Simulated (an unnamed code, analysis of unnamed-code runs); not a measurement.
# A hop of F in NaZnF3 (Pnma), charge +1, part 4 of 4

How high is the barrier when F changes place in NaZnF3 (Pnma)? The case: V_F hop (2.8 Å), charge +1, in a cell of 40 host atoms with 1 F taken out.

unnamed code; plane-wave PAW DFT, r2SCAN; nudged elastic band between two relaxed defect structures at fixed charge in a uniform background.

So far, barrier forward (eV): step 4 (nudged elastic band, charge +1) 0.376.

## (5) Single point at the start point, PBEsol

Three single points with PBEsol show how much the barrier depends on that choice; lattice and path are kept. The start is shown; top and end are run alike.

This step: plane-wave PAW DFT, PBEsol; single point of a defect supercell on a structure of the r2SCAN path.

File qp1.start.pbesol/input.yaml:

```yaml
crystal:
  lattice:
    - [0.0, 7.72081471, 5.36339129]
    - [5.58356495, 0.0, 5.36339129]
    - [5.58356495, 7.72081471, 0.0]
  atoms:
    - { symbol: Na, position: [0.42446052, 0.60187619, 0.33934944] }
    - { symbol: Na, position: [0.9110981, 0.1152681, 0.82588708] }
    - { symbol: Na, position: [0.11410246, 0.40500595, 0.13623084] }
[... 4 atom lines left out ...]
    - { symbol: Na, position: [0.56901225, 0.38802197, 0.68135396] }
    - { symbol: Zn, position: [0.0189371, 0.49830366, 0.50371277] }
[... 1 atom line left out ...]
    - { symbol: Zn, position: [-0.00156458, -0.00379023, 0.50001248] }
[... 6 atom lines left out ...]
    - { symbol: F, position: [0.92246528, 0.77295874, 0.51301951] }
[... 1 atom line left out ...]
    - { symbol: F, position: [0.77507153, 0.43024637, 0.76192923] }
[... 4 atom lines left out ...]
    - { symbol: F, position: [0.06392301, 0.24157292, 0.46992508] }
[... 1 atom line left out ...]
    - { symbol: F, position: [0.2124975, 0.57356286, 0.22161687] }
    - { symbol: F, position: [0.72316756, 0.07370877, 0.71835374] }
[... 5 atom lines left out ...]
    - { symbol: F, position: [0.9503403, 0.15745265, 0.29998771] }
    - { symbol: F, position: [0.16769425, 0.45442664, 0.59243805] }
[... 3 atom lines left out ...]
    - { symbol: F, position: [0.55281279, 0.34321855, 0.19790799] }
total_charge: 1
basis:
  ecutwfc: 420
  xc_grid: 2
hamiltonian:
  xc: pbesol
kpoints:
  mp_grid: { grid: [1, 1, 1] }
scf:
  occupations: { method: fixed }
  max_iter: 100
output:
  forces: true
  eigenvalues: true
checkpoint:
  write: "../qp1.start.pbesol.run"
  compress: false
  write_wavefunctions: false
  write_every: 100000
```

On the command line:

```console
$ dft run input.yaml --threads 4 --pin off --max-ram 7536MiB --backend cpu --events-out ev --progress --plain --runs-dir out
```

Numbers of over 12 decimals in the logs are rounded to 6 here.

The program printed:

```text
[...]
Crystal: 39 atoms, lattice volume = 462.428 Å³
Basis set: ecut = 420 eV, 9035 PW (Γ), exchange–correlation on 128×108×128 points (8 copies of the dense FFT grid, shifted against one another)
Bands: 203, of which v1, the nominal top of the filled ones, is band 164 counted from 1 (163 counted from 0)
Symmetry: 1 space group operations
[...]
k-points: 1
[...]
SCF iter   1: F=—  HF=-56501.566490 eV  |F-HF|=—  |Δ(HF+E_count)|=         —  Δρ=1.02e-2  dr2=3.57e-1  ethr=1.77e-3  ⟨swp⟩=5.0  Hψ=726  notcnv=0  defer=36
[...]
SCF iter   3: F=—  HF=-56501.454699 eV  |F-HF|=—  |Δ(HF+E_count)|=   1.09e-2  Δρ=1.43e-3  dr2=1.90e-2  ethr=1.24e-5  ⟨swp⟩=2.0  Hψ=280  notcnv=0  defer=24
[...]
Free energy (F): -56501.456554 eV
[...]
Internal energy: -56501.456554 eV  (E = F + TS)
E sigma→0 (E₀):  -56501.456554 eV
Fermi energy:    3.356110 eV
[...]
--- Forces (eV/Å), atoms counted from 1 ---
  atom   1  Na     0.01399858    -0.00519415    -0.00597022
  atom   2  Na     0.01450925     0.00437366    -0.00631044
  atom   3  Na     0.00114881     0.00028991    -0.01350938
  [... 4 atoms left out ...]
  atom   8  Na    -0.01816925     0.00028121     0.02049336
  atom   9  Zn    -0.00346117     0.00191880    -0.00374014
  [... 1 atom left out ...]
  atom  11  Zn    -0.00578457     0.00507577    -0.00020634
  [... 8 atoms left out ...]
  atom  20  F      0.00285886    -0.02324774     0.00616113
  [... 4 atoms left out ...]
  atom  25  F      0.00520421    -0.01980661    -0.00556988
  [... 1 atom left out ...]
  atom  27  F     -0.00630308     0.00029697    -0.00995560
  atom  28  F     -0.00861843     0.00678072     0.00012207
  [... 5 atoms left out ...]
  atom  34  F      0.01666952     0.00103524    -0.00308523
  [... 5 atoms left out ...]
  max |Σ_I F_I| component: 8.89e-5 eV/Å
--- Band table (eV) ---
[...]
[key lines of the parts left out:]
SCF converged after 11 iterations
```

It took 3.9 s on 4 threads of Intel Xeon Platinum 8488C (Sapphire Rapids), shared host; peak memory 0.7 GiB; 12 s of CPU time.

Read from the output:

```
free energy : -56501.4566 eV
```

## (6) Barrier from single points, PBEsol

Analysis of the runs above: barrier from PBEsol single points on the r2SCAN path.

It gives:

```yaml
barrier_forward: 0.3470 eV
barrier_backward: 0.2807 eV
end_less_start: 0.06635 eV
```

This gives 0.347 eV against the band's 0.376 eV.

## (7) Single point at the top of the path, r2SCAN

A single point at the top of the band gives the levels near the gap and the populations there.

This step: plane-wave PAW DFT, r2SCAN; single point of a defect supercell on a structure of the r2SCAN path.

File qp1.top.probe/input.yaml:

```yaml
crystal:
  lattice:
    - [0.0, 7.72081471, 5.36339129]
    - [5.58356495, 0.0, 5.36339129]
    - [5.58356495, 7.72081471, 0.0]
  atoms:
    - { symbol: Na, position: [0.41117787, 0.60950829, 0.33505365] }
    - { symbol: Na, position: [0.90274176, 0.10998035, 0.85007783] }
    - { symbol: Na, position: [0.10874039, 0.4028101, 0.12789224] }
[... 4 atom lines left out ...]
    - { symbol: Na, position: [0.59220498, 0.39496953, 0.65940141] }
    - { symbol: Zn, position: [0.0020523, 0.5123933, 0.50634078] }
[... 1 atom line left out ...]
    - { symbol: Zn, position: [-0.01260472, 0.00096398, 0.5027552] }
[... 6 atom lines left out ...]
    - { symbol: F, position: [0.9081969, 0.77860533, 0.52944034] }
[... 1 atom line left out ...]
    - { symbol: F, position: [0.78111827, 0.42759408, 0.78918981] }
[... 4 atom lines left out ...]
    - { symbol: F, position: [-0.07954956, 0.39213075, 0.44077151] }
[... 1 atom line left out ...]
    - { symbol: F, position: [0.22820379, 0.58739985, 0.22795143] }
    - { symbol: F, position: [0.72655584, 0.08033613, 0.72281757] }
[... 5 atom lines left out ...]
    - { symbol: F, position: [0.95489928, 0.14129096, 0.29572096] }
    - { symbol: F, position: [0.16455856, 0.44237565, 0.58770527] }
[... 3 atom lines left out ...]
    - { symbol: F, position: [0.5555766, 0.33918617, 0.2006102] }
total_charge: 1
basis:
  ecutwfc: 500
  xc_grid: 2
hamiltonian:
  xc: r2scan
kpoints:
  mp_grid: { grid: [1, 1, 1] }
scf:
  occupations: { method: fixed }
  max_iter: 100
output:
  forces: true
  eigenvalues: true
  eigenstates: { localisation: true }
  populations: true
  write_density: true
  write_potential: true
  volumetric_format: npy
  elf: true
checkpoint:
  write: "../qp1.top.probe.run"
  compress: false
  write_wavefunctions: false
  write_every: 100000
```

The program printed:

```text
[...]
Crystal: 39 atoms, lattice volume = 462.428 Å³
Basis set: ecut = 500 eV, 11715 PW (Γ), exchange–correlation on 144×120×144 points (8 copies of the dense FFT grid, shifted against one another)
Bands: 203, of which v1, the nominal top of the filled ones, is band 164 counted from 1 (163 counted from 0)
Symmetry: 1 space group operations
[...]
k-points: 1
[...]
SCF iter   1: F=—  HF=-57183.640737 eV  |F-HF|=—  |Δ(HF+E_count)|=         —  Δρ=2.53e-2  dr2=1.64e0  dr2_τ=7.10e-1  ethr=1.77e-3  ⟨swp⟩=5.0  Hψ=655  notcnv=0  defer=37
[...]
SCF iter  11: F=-57183.470908 eV  HF=-57183.470908 eV  |F-HF|=4.69e-9  |Δ(HF+E_count)|=   2.29e-8  Δρ=1.29e-6  dr2=7.12e-9  dr2_τ=4.13e-10  ethr=3.05e-11  ⟨swp⟩=7.0  Hψ=1183  notcnv=0
SCF 1 converged in 11 iterations: F = -57183.470908 eV  dr2 = 7.12e-9
[...]
SCF converged after 11 iterations
Free energy (F): -57183.470908 eV
[...]
[... 8 atoms left out ...]
  atom  20  F     -0.00239584    -0.00183652    -0.00238802
  [... 4 atoms left out ...]
  atom  25  F     -0.00001223     0.00479224     0.00250220
  [... 1 atom left out ...]
  atom  27  F     -0.00105585    -0.00074692     0.00405922
  atom  28  F      0.00734602     0.00302908     0.00089206
  [... 5 atoms left out ...]
  atom  34  F     -0.00072226    -0.00044486    -0.00242130
  atom  35  F      0.00184985     0.00037187     0.00059932
  [... 4 atoms left out ...]
  max |Σ_I F_I| component: 7.15e-3 eV/Å
--- Band table (eV) ---
[...]
--- Löwdin populations: 39 sites ---
  site symbol       q [e]
     0     Na      8.2096
     1     Na      8.2091
     2     Na      8.2094
  [... 4 atoms left out ...]
     7     Na      8.2089
     8     Zn     10.4155
  [... 1 atom left out ...]
    10     Zn     10.4109
  [... 8 atoms left out ...]
    19      F      7.7304
  [... 4 atoms left out ...]
    24      F      7.7323
  [... 1 atom left out ...]
    26      F      7.7294
    27      F      7.7233
  [... 5 atoms left out ...]
    33      F      7.7306
    34      F      7.7362
  [... 4 atoms left out ...]
  spilling = 0.003698 (of n_electrons = 328.000000)
[key lines of the parts left out:]
Fermi energy:    2.985610 eV
```

Elapsed: 13 s, on 4 threads; peak memory 0.94 GiB; 36 s of CPU time.

Numbers from this step:

```
free energy : -57183.4709 eV
```

States next to the filling edge at the first k-point, on the run's own zero (eigenstates.tsv). The participation number counts the atoms that a state is spread over, of 39; bands count from 0.

```tsv
spin	band	energy (eV)	occupation	participation	largest share on	share
both	158	2.285	2.00	16.4	Zn15	0.16
both	159	2.529	2.00	13.8	Zn14	0.13
both	160	2.582	2.00	13.2	Zn11	0.15
both	161	2.865	2.00	12.9	Zn10	0.15
both	162	2.950	2.00	15.9	Zn15	0.12
both	163	2.986	2.00	17.1	Zn12	0.11
both	164	7.231	0.00	31.6	Zn11	0.07
both	165	9.673	0.00	15.3	Zn16	0.16
both	166	10.375	0.00	21.0	Zn16	0.12
both	167	10.546	0.00	14.1	Zn9	0.16
both	168	10.738	0.00	23.2	Zn10	0.10
```

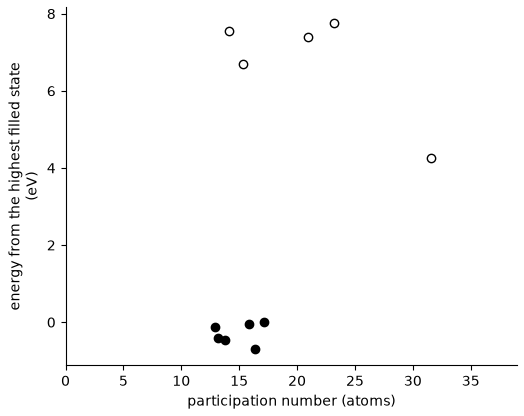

States next to the filling edge at the first k-point: energy against spread. Filled marks are occupied, open marks empty.

Under r2SCAN at the zone centre alone, the highest filled state is spread over 17 of 39 atoms, and the lowest empty one, 4.25 eV above it, is spread over 32 of 39 atoms.

Löwdin populations of the atoms near the centre, and their excess over far atoms of the same element, which can also hold differences between inequivalent host sites (the log counts sites from 0):

```tsv
atom	distance from the centre (Å)	electrons	excess
F25	0.37	7.732	0.000
Zn9	1.61	10.416	0.004
Na3	2.29	8.209	-0.002
F27	2.55	7.729	-0.003
Na8	2.58	8.209	-0.002
F20	2.62	7.730	-0.002
Zn11	2.73	10.411	-0.001
F34	2.83	7.731	-0.002
```

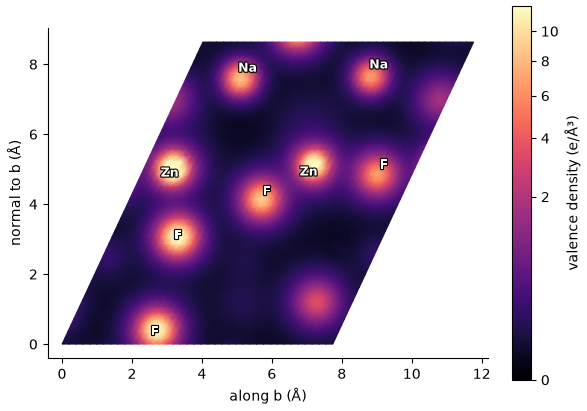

Valence density in the bc plane at fractional x = 0.960, through the centre, with atoms of Na and Zn and F within 0.45 Å of it. It is the smooth field of the valence electrons, not physical close to the nuclei. The colour scale is stretched toward low values.

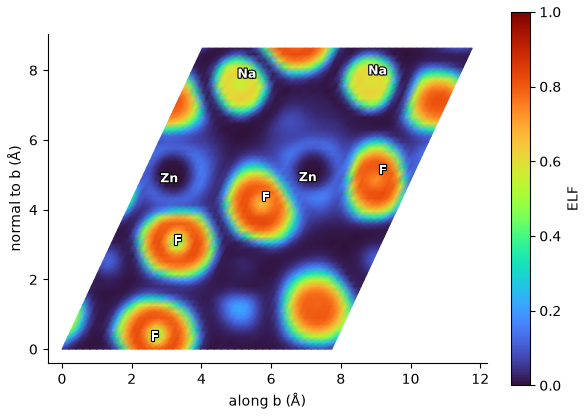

ELF in the bc plane at fractional x = 0.960, through the centre, with atoms of Na and Zn and F within 0.45 Å of it. It is the smooth field of the valence electrons, not physical close to the nuclei.

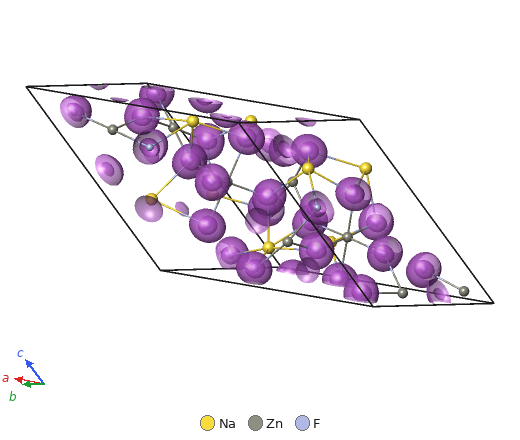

Surface of ELF = 0.76.

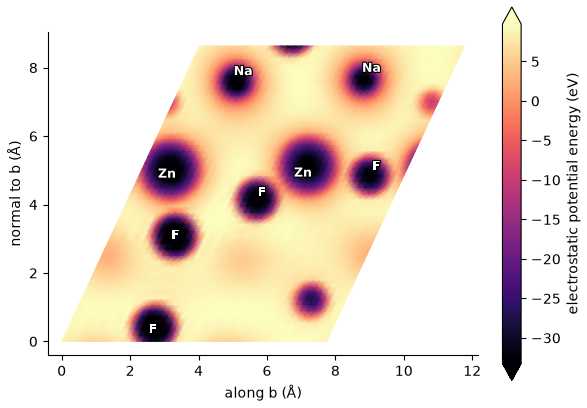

Electrostatic potential energy in the bc plane at fractional x = 0.960, through the centre, with atoms of Na and Zn and F within 0.45 Å of it. With pseudopotentials it is smooth inside the atoms' cores, unlike the true potential.

The distance between the highest filled and the lowest empty level goes from 4.23 eV at the start to 4.25 eV at the top.

## (8) Outcome

| Property | Result |
| --- | --- |
| barrier forward | 0.38 eV |
| barrier backward | 0.32 eV |
| end less start | 0.06 eV |
| hop length | 2.47 Å |
| band iterations, as the log counts them | 9 |
| barrier from single points, PBEsol | 0.35 eV |

**Reading.** The top of the band lies 0.38 eV above the start and 0.32 eV above the end. With an assumed prefactor of 1e13 per second it gives one hop a second along this one path at about 150 K; whether such hops link up through the crystal wasn't checked. At the top F25 stands 1.88 Å from its nearest Zn, 0.10 Å closer than at the start. Across functionals on this path (r2SCAN 0.376 and PBEsol 0.347 eV) the forward values spread by 0.029 eV. The order of the top as a saddle was not checked for all atoms, so a bent path could be lower. No image-charge correction is applied; it largely cancels along a path if the charge stays localised alike. Keep in mind: sampling at the zone centre alone can move energies of charged and open-shell states by tenths of an eV or more in cells of this size; periodic copies of the defect are only 7.7 Å apart.

[Logs are printed without paths, hosts, clocks, repeated set-up lines and the standing remarks that a program may print on its own settings, such as how far it seeks lower states.]

[Hosts, paths, dates, database ids (printed as entryN), source tags and the programs' standing remarks are cut or masked in the printed files.]
